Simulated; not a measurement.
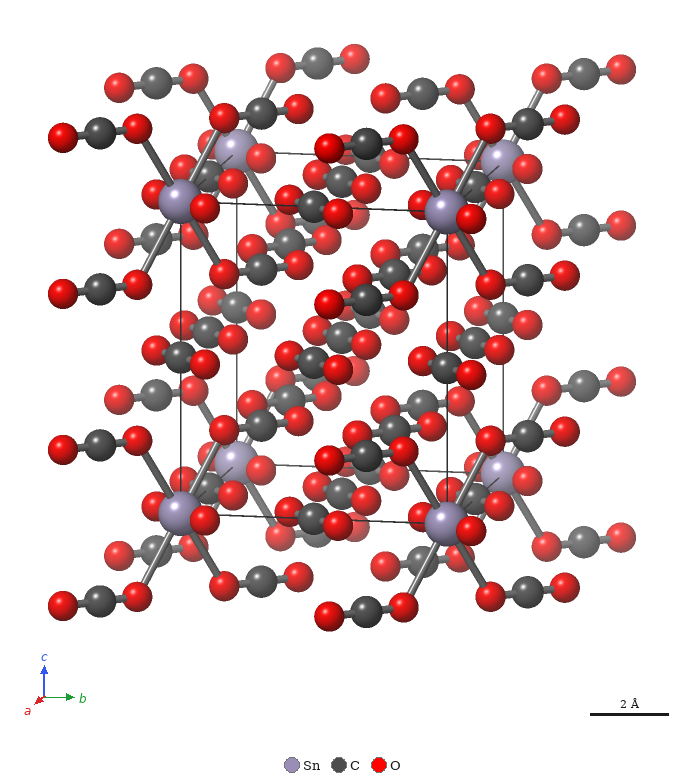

*The starting structure (ball-and-stick view of the cell of the calculation, seen slightly off an axis).*

## Geometry relaxation, with input and output: SnC15O32 (part 1 of 5)

System: SnC15O32 (defect cell, 48 atoms in the cell).
Method: DFT, PBE, plane-wave PAW, default files, scalar-relativistic, no spin polarisation.

The structure derives from an entry of the Crystallography Open Database. It belongs to a series of runs on one base structure; here: Sn on a C site, charge +0, ions relaxed.

Input
```yaml
crystal:
  lattice:
    - [7.0322, 0.0, 0.0]
    - [0.0, 7.0322, 0.0]
    - [0.0, 0.0, 8.2086]
  atoms:
    - { symbol: Sn, position: [0.0, 0.0, 0.0] }
    - { symbol: C, position: [0.0, 0.0, 0.5] }
    - { symbol: C, position: [0.0, 0.5, 0.0] }
    - { symbol: C, position: [0.0, 0.5, 0.5] }
    - { symbol: C, position: [0.5, 0.0, 0.0] }
    - { symbol: C, position: [0.5, 0.0, 0.5] }
    - { symbol: C, position: [0.5, 0.5, 0.0] }
    - { symbol: C, position: [0.5, 0.5, 0.5] }
    - { symbol: C, position: [0.25, 0.25, 0.25] }
    - { symbol: C, position: [0.25, 0.25, 0.75] }
    - { symbol: C, position: [0.25, 0.75, 0.25] }
    - { symbol: C, position: [0.25, 0.75, 0.75] }
    - { symbol: C, position: [0.75, 0.25, 0.25] }
    - { symbol: C, position: [0.75, 0.25, 0.75] }
    - { symbol: C, position: [0.75, 0.75, 0.25] }
    - { symbol: C, position: [0.75, 0.75, 0.75] }
    - { symbol: O, position: [0.115, 0.115, 0.0] }
    - { symbol: O, position: [0.115, 0.115, 0.5] }
    - { symbol: O, position: [0.115, 0.615, 0.0] }
    - { symbol: O, position: [0.115, 0.615, 0.5] }
    - { symbol: O, position: [0.615, 0.115, 0.0] }
    - { symbol: O, position: [0.615, 0.115, 0.5] }
    - { symbol: O, position: [0.615, 0.615, 0.0] }
    - { symbol: O, position: [0.615, 0.615, 0.5] }
    - { symbol: O, position: [0.135, 0.365, 0.25] }
    - { symbol: O, position: [0.135, 0.365, 0.75] }
    - { symbol: O, position: [0.135, 0.865, 0.25] }
    - { symbol: O, position: [0.135, 0.865, 0.75] }
    - { symbol: O, position: [0.635, 0.365, 0.25] }
    - { symbol: O, position: [0.635, 0.365, 0.75] }
    - { symbol: O, position: [0.635, 0.865, 0.25] }
    - { symbol: O, position: [0.635, 0.865, 0.75] }
    - { symbol: O, position: [0.385, 0.385, 0.0] }
    - { symbol: O, position: [0.385, 0.385, 0.5] }
    - { symbol: O, position: [0.385, 0.885, 0.0] }
    - { symbol: O, position: [0.385, 0.885, 0.5] }
    - { symbol: O, position: [0.885, 0.385, 0.0] }
    - { symbol: O, position: [0.885, 0.385, 0.5] }
    - { symbol: O, position: [0.885, 0.885, 0.0] }
    - { symbol: O, position: [0.885, 0.885, 0.5] }
    - { symbol: O, position: [0.365, 0.135, 0.25] }
    - { symbol: O, position: [0.365, 0.135, 0.75] }
    - { symbol: O, position: [0.365, 0.635, 0.25] }
    - { symbol: O, position: [0.365, 0.635, 0.75] }
    - { symbol: O, position: [0.865, 0.135, 0.25] }
    - { symbol: O, position: [0.865, 0.135, 0.75] }
    - { symbol: O, position: [0.865, 0.635, 0.25] }
    - { symbol: O, position: [0.865, 0.635, 0.75] }
kpoints:
  mp_grid: { grid: [3, 3, 3] }
scf:
  occupations: { method: fermi_dirac, width: 0.01 }
hamiltonian:
  xc: pbe
  pseudopotentials: { kind: paw }
output:
  forces: true
  stress: true
  populations: true
  efg:
    quadrupole_moments_barn: { Sn: -0.132, O: -0.02558 }
    contact_densities: true
  write_density: true
  write_potential: true
  elf: true
  volumetric_format: npy
relax:
  f_tol: 0.03
  max_steps: 40
```

Hardware: 1 thread of Arm Neoverse V1, 24 GiB of memory available, shared host.

Run as:
```bash
dft run input.yaml --threads 1 --pin off --max-ram 3072MiB --backend cpu --events-out ev --progress --plain --runs-dir out
```

The program's output
```
Warning: output.stress: scf.convergence.dr2_threshold = 1e-7 eV (the SCF's general default) is looser than the 4.8e-9 eV advised for a printed stress (1e-10 eV for each atom of the cell: 48). What an SCF threshold leaves in a stress goes as its square root, and in the free energy as the threshold itself, and one threshold admits the most on a small cell: of the crystals measured, under no hybrid functional and no lock of the moments, on runs that ended without the residual-converged pass, on stresses that held no estimate of that error, the worst erred by over 100 MPa in a component at 1e-7 eV an atom and by under 5 at 1e-10. Every solve of this run answers to scf.convergence.dr2_threshold, and the tensor of one is reported: a single SCF on the reported geometry and on this run's grids (its basis.xc_grid and basis.ecutrho_ratio typed), with scf.convergence.dr2_threshold at 4.8e-9 eV or tighter, prints it and tightens no other solve. Else set scf.convergence.dr2_threshold to 4.8e-9 eV or tighter. The threshold is an SCF's pass mark: one that does not reach it within its budget of iterations ends unconverged, or closes short of it on a stop that the run arms, and scf.convergence.dr2_threshold's page says what that costs each kind of run
Sn: output.efg is read without spin–orbit coupling, which moves field gradients at and beside such atoms by some per cent and up to a factor of two; PAW files take it under magnetization.noncollinear and magnetization.spin_orbit
Engine: dft, aarch64-unknown-linux-gnu
Pseudopotentials: kind: paw
Pseudopotential: Sn, paw, valence charge 14, recommended cutoff 420 eV (normal), Sn.paw
Pseudopotential: C, paw, valence charge 4, recommended cutoff 420 eV (normal), C.paw
Pseudopotential: O, paw, valence charge 6, recommended cutoff 420 eV (normal), O.paw
Functional definition: PBE
  parameter kappa = 0.804
  parameter beta = 0.06672455060314922
  exchange = pbe_x(kappa = kappa, mu = beta*pi^2/3)
  correlation = pbe_c(beta = beta)
Crystal: 48 atoms, lattice volume = 405.930 Å³
Basis set: ecut = 420 eV, 7943 PW (Γ), exchange–correlation on 96×96×120 points (8 copies of the dense FFT grid, shifted against one another)
Bands: 181, of which v1, the nominal top of the filled ones, is band 133 counted from 1 (132 counted from 0)
Symmetry: 8 space group operations
Space group: Cmmm (ITA 65), of the structure as read, at distance tolerance 7.4e-5 Å
k-points: 8 of 27
Non-local potential: Sn, projectors of the file, l = 0: 2, l = 1: 2, l = 2: 2, l = 3: 2
Non-local potential: C, projectors of the file, l = 0: 2, l = 1: 2, l = 2: 1
Non-local potential: O, projectors of the file, l = 0: 2, l = 1: 2, l = 2: 1
PAW form: soft (Blöchl's): semilocal exchange-correlation on the pseudo side does not see the compensation charge
PAW one-centre angular grid: Sn, 590 points (default); XC on 64 Gauss nodes
PAW one-centre angular grid: C, 110 points (default); XC on 64 Gauss nodes
PAW one-centre angular grid: O, 110 points (default); XC on 64 Gauss nodes
Initial density: superposition of atomic densities (neutral atoms: chi_scale 0, normalization atom), corrected by the library's trained network
Initial wavefunctions: pseudopotential atomic-orbital guess
Functional: x = pbe(κ = 0.804, μ = 0.2195149727645171), c = pbe(β = 0.06672455060314922)
SCF iter   1: F=—  HF=-27846.628839 eV  |F-HF|=—  |Δ(HF+E_count)|=         —  Δρ=6.97e-2  dr2=1.98e1  ethr=1.77e-3  ⟨swp⟩=6.5  Hψ=7106  notcnv=0  defer=78
preconditioner: auto → Resta (q_TF=auto, 2.543 Å⁻¹)  ε∞=3.8  [insulator: Δε(μ)=5.425 eV  Ē_g=17.891 eV  σ=0.010 eV  W_gap=1.00  n_scr=118 (ndim 8)  ℏωp=29.9 eV  f_vac=0.000  D(μ)=0.00/eV (n_scr^D=0)  ε∞_Penn≈3.8]
SCF iter   2: F=—  HF=-27840.794058 eV  |F-HF|=—  |Δ(HF+E_count)|=    5.83e0  Δρ=1.84e-2  dr2=2.87e0  ethr=1.77e-3  ⟨swp⟩=3.0  Hψ=3391  notcnv=0  defer=320
SCF iter   3: F=—  HF=-27839.938988 eV  |F-HF|=—  |Δ(HF+E_count)|=   8.55e-1  Δρ=8.40e-3  dr2=4.47e-1  ethr=1.08e-3  ⟨swp⟩=2.0  Hψ=2518  notcnv=0  defer=333
SCF iter   4: F=—  HF=-27839.768213 eV  |F-HF|=—  |Δ(HF+E_count)|=   1.71e-1  Δρ=1.71e-3  dr2=2.29e-2  ethr=1.68e-4  ⟨swp⟩=3.0  Hψ=2906  notcnv=0  defer=337
SCF iter   5: F=—  HF=-27839.764877 eV  |F-HF|=—  |Δ(HF+E_count)|=   3.34e-3  Δρ=9.79e-4  dr2=4.55e-3  ethr=8.60e-6  ⟨swp⟩=4.1  Hψ=2857  notcnv=0  defer=337
SCF iter   6: F=—  HF=-27839.764881 eV  |F-HF|=—  |Δ(HF+E_count)|=   3.77e-6  Δρ=2.04e-4  dr2=2.24e-4  ethr=1.71e-6  ⟨swp⟩=2.1  Hψ=2729  notcnv=0  defer=337
SCF iter   7: F=-27839.764833 eV  HF=-27839.764838 eV  |F-HF|=5.54e-6  |Δ(HF+E_count)|=   4.31e-5  Δρ=3.64e-5  dr2=7.06e-6  ethr=8.46e-9  ⟨swp⟩=11.1  Hψ=13658  notcnv=0
WARN: output.efg: the gradients lack the answer of the cores, whose response has no value at site 1 (Sn): the response of its frozen core to the field outside its sphere is undefined for the electron filling at this atom
SCF 1 converged in 7 iterations: F = -27839.764833 eV  dr2 = 7.06e-6
  greatest PAW one-centre occupation: 1.078 electrons in one spin orbital (limit 2), on the Sn atom at site 0 (counted from 0), in its partial waves of l = 2
relax step   1: F+E_penalty+E_count = -27839.76483261 eV  Δ(F+E_penalty+E_count) = +0.000e0 eV  max|allowed force component| = 1.392e2 eV/Å  Δτ_max = 0.0000 Å  (7 SCF iters, dr2 threshold 2.25e-5 eV, accepted)
Initial density: handed on by an earlier stage of this run
Initial wavefunctions: those handed on with the density
iter 1 solved again at ethr=7.83e-4 eV; its pass at ethr=3.10e-3 eV (dr2=2.08e0 eV) is discarded
SCF iter   1: F=—  HF=-27888.641211 eV  |F-HF|=—  |Δ(HF+E_count)|=         —  Δρ=2.85e-2  dr2=2.08e0  ethr=7.83e-4  ⟨swp⟩=1.4  Hψ=6867  notcnv=0  defer=189
preconditioner: auto → Resta (q_TF=auto, 2.543 Å⁻¹)  ε∞=3.9  [insulator: Δε(μ)=2.796 eV  Ē_g=17.568 eV  σ=0.010 eV  W_gap=1.00  n_scr=118 (ndim 8)  ℏωp=30.1 eV  f_vac=0.000  D(μ)=0.00/eV (n_scr^D=0)  ε∞_Penn≈3.9]
SCF iter   2: F=—  HF=-27887.924100 eV  |F-HF|=—  |Δ(HF+E_count)|=   7.17e-1  Δρ=1.10e-2  dr2=2.91e-1  ethr=7.83e-4  ⟨swp⟩=2.9  Hψ=2229  notcnv=0  defer=189
SCF iter   3: F=—  HF=-27887.819692 eV  |F-HF|=—  |Δ(HF+E_count)|=   1.04e-1  Δρ=1.97e-3  dr2=1.08e-2  ethr=1.09e-4  ⟨swp⟩=2.9  Hψ=2813  notcnv=0  defer=327
SCF iter   4: F=—  HF=-27887.817510 eV  |F-HF|=—  |Δ(HF+E_count)|=   2.18e-3  Δρ=3.43e-4  dr2=7.90e-4  ethr=4.08e-6  ⟨swp⟩=3.4  Hψ=2295  notcnv=0  defer=337
SCF iter   5: F=—  HF=-27887.817183 eV  |F-HF|=—  |Δ(HF+E_count)|=   3.27e-4  Δρ=9.07e-5  dr2=5.81e-5  ethr=2.97e-7  ⟨swp⟩=2.5  Hψ=2349  notcnv=0  defer=337
SCF iter   6: F=-27887.817162 eV  HF=-27887.817166 eV  |F-HF|=4.53e-6  |Δ(HF+E_count)|=   1.71e-5  Δρ=3.82e-5  dr2=5.38e-6  ethr=2.18e-8  ⟨swp⟩=13.0  Hψ=13881  notcnv=0
SCF 2 converged in 6 iterations: F = -27887.817162 eV  dr2 = 5.38e-6
[... from here on the iterations of each SCF are left out, up to the last one ...]
relax step   2: F+E_penalty+E_count = -27887.81716151 eV  Δ(F+E_penalty+E_count) = -4.805e1 eV  max|allowed force component| = 4.930e1 eV/Å  Δτ_max = 0.1950 Å  (6 SCF iters, dr2 threshold 1.00e-4 eV, accepted)
[... from here on the SCF iterations and repeated set-up lines of each step are left out, up to the last step ...]
SCF 3 converged in 6 iterations: F = -27901.617646 eV  dr2 = 1.70e-6
relax step   3: F+E_penalty+E_count = -27901.61764569 eV  Δ(F+E_penalty+E_count) = -1.380e1 eV  max|allowed force component| = 2.186e1 eV/Å  Δτ_max = 0.1396 Å  (6 SCF iters, dr2 threshold 1.00e-4 eV, accepted)
SCF 4 converged in 6 iterations: F = -27907.421039 eV  dr2 = 1.57e-6
relax step   4: F+E_penalty+E_count = -27907.42103852 eV  Δ(F+E_penalty+E_count) = -5.803e0 eV  max|allowed force component| = 7.148e0 eV/Å  Δτ_max = 0.1492 Å  (6 SCF iters, dr2 threshold 1.00e-4 eV, accepted)
SCF 5 converged in 6 iterations: F = -27908.739581 eV  dr2 = 1.31e-6
relax step   5: F+E_penalty+E_count = -27908.73958113 eV  Δ(F+E_penalty+E_count) = -1.319e0 eV  max|allowed force component| = 1.107e0 eV/Å  Δτ_max = 0.1190 Å  (6 SCF iters, dr2 threshold 1.00e-4 eV, accepted)
SCF 6 converged in 6 iterations: F = -27908.865405 eV  dr2 = 1.16e-6
relax step   6: F+E_penalty+E_count = -27908.86540511 eV  Δ(F+E_penalty+E_count) = -1.258e-1 eV  max|allowed force component| = 7.032e-1 eV/Å  Δτ_max = 0.0815 Å  (6 SCF iters, dr2 threshold 7.66e-5 eV, accepted)
SCF 7 converged in 6 iterations: F = -27908.936215 eV  dr2 = 2.30e-7
relax step   7: F+E_penalty+E_count = -27908.93621487 eV  Δ(F+E_penalty+E_count) = -7.081e-2 eV  max|allowed force component| = 5.157e-1 eV/Å  Δτ_max = 0.0211 Å  (6 SCF iters, dr2 threshold 3.09e-5 eV, accepted)
SCF 8 converged in 6 iterations: F = -27909.032416 eV  dr2 = 2.09e-6
relax step   8: F+E_penalty+E_count = -27909.03241624 eV  Δ(F+E_penalty+E_count) = -9.620e-2 eV  max|allowed force component| = 6.084e-2 eV/Å  Δτ_max = 0.0778 Å  (6 SCF iters, dr2 threshold 1.00e-4 eV, accepted)
SCF 9 converged in 6 iterations: F = -27909.032417 eV  dr2 = 1.73e-11
relax step   9: F+E_penalty+E_count = -27909.03241707 eV  Δ(F+E_penalty+E_count) = -8.334e-7 eV  max|allowed force component| = 6.100e-2 eV/Å  Δτ_max = 0.0000 Å  (6 SCF iters, accepted)
SCF 10 converged in 6 iterations: F = -27909.033713 eV  dr2 = 1.84e-8
relax step  10: F+E_penalty+E_count = -27909.03371259 eV  Δ(F+E_penalty+E_count) = -1.296e-3 eV  max|allowed force component| = 3.716e-2 eV/Å  Δτ_max = 0.0073 Å  (6 SCF iters, accepted)
SCF iter   1: F=—  HF=-27909.032730 eV  |F-HF|=—  |Δ(HF+E_count)|=         —  Δρ=3.09e-4  dr2=1.75e-4  ethr=4.56e-7  ⟨swp⟩=2.2  Hψ=2933  notcnv=0  defer=340
preconditioner: auto → Resta (q_TF=auto, 2.543 Å⁻¹)  ε∞=4.1  [insulator: Δε(μ)=3.742 eV  Ē_g=17.160 eV  σ=0.010 eV  W_gap=1.00  n_scr=118 (ndim 8)  ℏωp=30.1 eV  f_vac=0.000  D(μ)=0.00/eV (n_scr^D=0)  ε∞_Penn≈4.1]
SCF iter   2: F=—  HF=-27909.032693 eV  |F-HF|=—  |Δ(HF+E_count)|=   3.69e-5  Δρ=1.54e-4  dr2=4.34e-5  ethr=6.59e-8  ⟨swp⟩=2.0  Hψ=2033  notcnv=0  defer=340
SCF iter   3: F=—  HF=-27909.033910 eV  |F-HF|=—  |Δ(HF+E_count)|=   1.22e-3  Δρ=1.67e-5  dr2=9.91e-7  ethr=1.63e-8  ⟨swp⟩=2.0  Hψ=2158  notcnv=0  defer=340
SCF iter   4: F=—  HF=-27909.033910 eV  |F-HF|=—  |Δ(HF+E_count)|=   1.72e-7  Δρ=4.88e-6  dr2=1.74e-7  ethr=3.73e-10  ⟨swp⟩=2.0  Hψ=2058  notcnv=0  defer=340
iter 5 did not close the SCF: its close was put off for the readings that it lacked (scf_convergence_deferred on its scf_iter line)
SCF iter   5: F=-27909.033910 eV  HF=-27909.033910 eV  |F-HF|=4.26e-9  |Δ(HF+E_count)|=   4.27e-8  Δρ=1.44e-6  dr2=1.07e-8  ethr=6.55e-11  ⟨swp⟩=2.0  Hψ=1886  notcnv=0  defer=340
SCF iter   6: F=-27909.033910 eV  HF=-27909.033910 eV  |F-HF|=7.28e-11  |Δ(HF+E_count)|=   1.62e-9  Δρ=4.06e-7  dr2=5.27e-10  ethr=4.04e-12  ⟨swp⟩=6.8  Hψ=8378  notcnv=0
SCF 11 converged in 6 iterations: F = -27909.033910 eV  dr2 = 5.27e-10
relax step  11: F+E_penalty+E_count = -27909.03391026 eV  Δ(F+E_penalty+E_count) = -1.977e-4 eV  max|allowed force component| = 7.476e-3 eV/Å  Δτ_max = 0.0019 Å  (6 SCF iters, accepted)
```

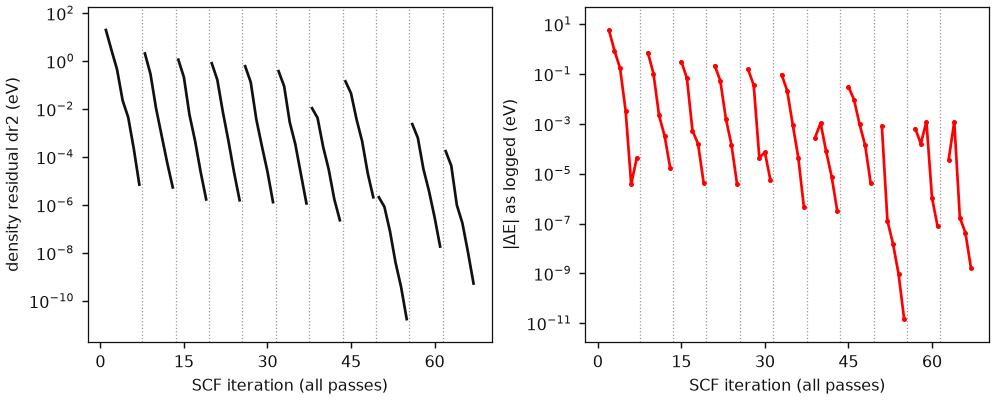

*Convergence of the self-consistent field: density residual dr2 and size of the energy change against the SCF iteration. The dotted lines part the SCF passes of the relaxation: geometry steps, rejected trials and re-solves on a re-selected basis.*

The 11 passes take 6 to 7 iterations each, 67 in all.

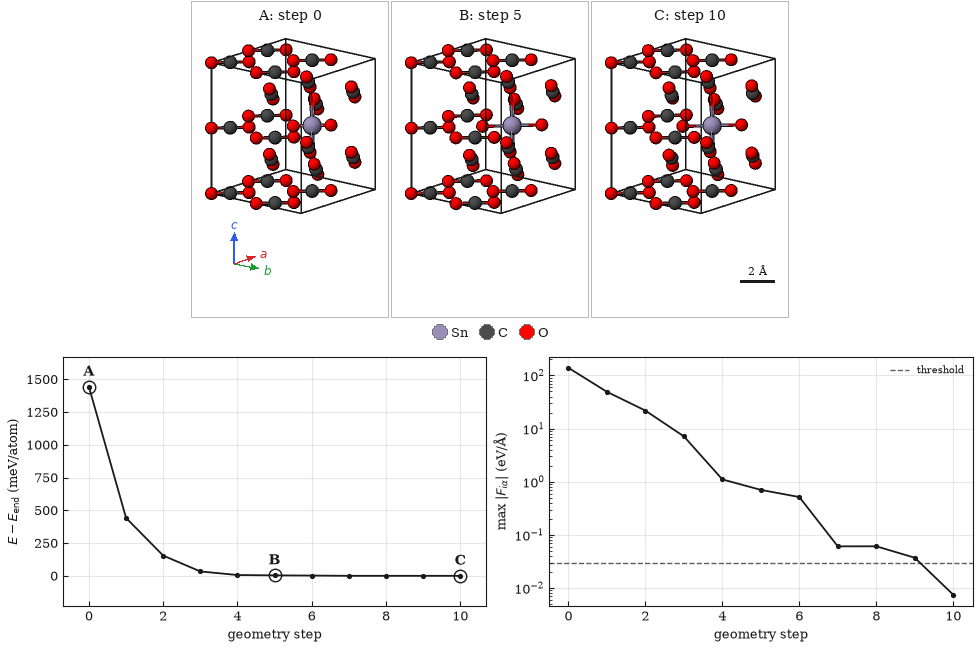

*Frames of the relaxation (ball-and-stick view of the cell of the calculation (origin shifted), seen at an oblique angle) above the curves, on which the letters mark them (the first geometry is step 0 here and step 1 in the log).*

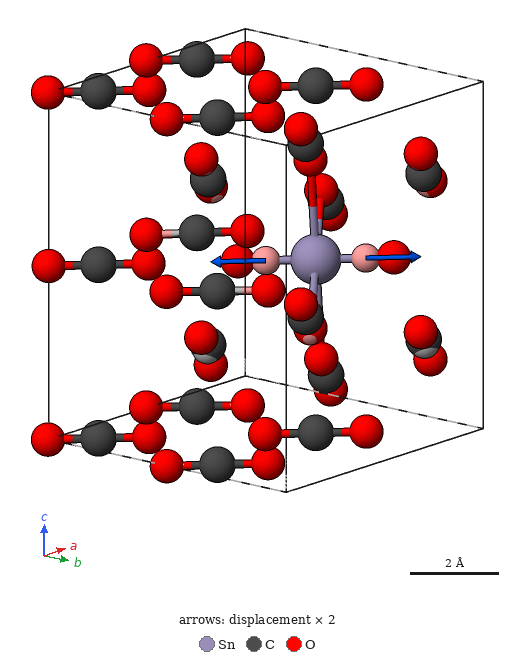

*Start (faint) and end (solid) with the displacements as blue arrows, magnified 2 times (ball-and-stick view of the cell of the calculation (origin shifted), seen at an oblique angle).*

The largest moves, 0.64 Å, are those of O17 and O39. By element the largest moves are O 0.64 Å, C 0.09 Å. Sn stays in place. The lattice vectors keep their values. Among the contacts that change: Sn1–O17 1.144 → 1.785 Å, Sn1–O27 2.452 → 2.387 Å, C10–O26 1.144 → 1.168 Å, C2–O18 1.144 → 1.157 Å. Among the angles that change: O31–C15–O47 180.0° → 164.9°, Sn1–O27–C11 123.2° → 125.9°. After 10 geometry steps the energy has fallen by 1443 meV per atom. Largest force component: 140 eV/Å at the start, 0.0075 eV/Å at the end. (Atoms are counted from 1 in the order of the input.)

```
NSCF: frozen V_eff on 8 k-points
the band table was solved once a step of the walk had ended and its energy, with any forces and stress, was formed, with the checks that follow a solve (6735 applications of the Hamiltonian). They found nothing against the state; the energy, forces and stress were not computed again (output.eigenvalues in the input reference)
SCF converged after 6 iterations
Free energy (F): -27909.033910 eV
Harris-Foulkes:  -27909.033910 eV  (|F-HF|=7.28e-11)
Internal energy: -27909.033910 eV  (E = F + TS)
E sigma→0 (E₀):  -27909.033910 eV
Fermi energy:    7.885762 eV
```

Cost: the run behind this (48 atoms in its input) took 11 min of wall time on one thread of Arm Neoverse V1. The machine was shared, so the time is rough. The program was a development build.
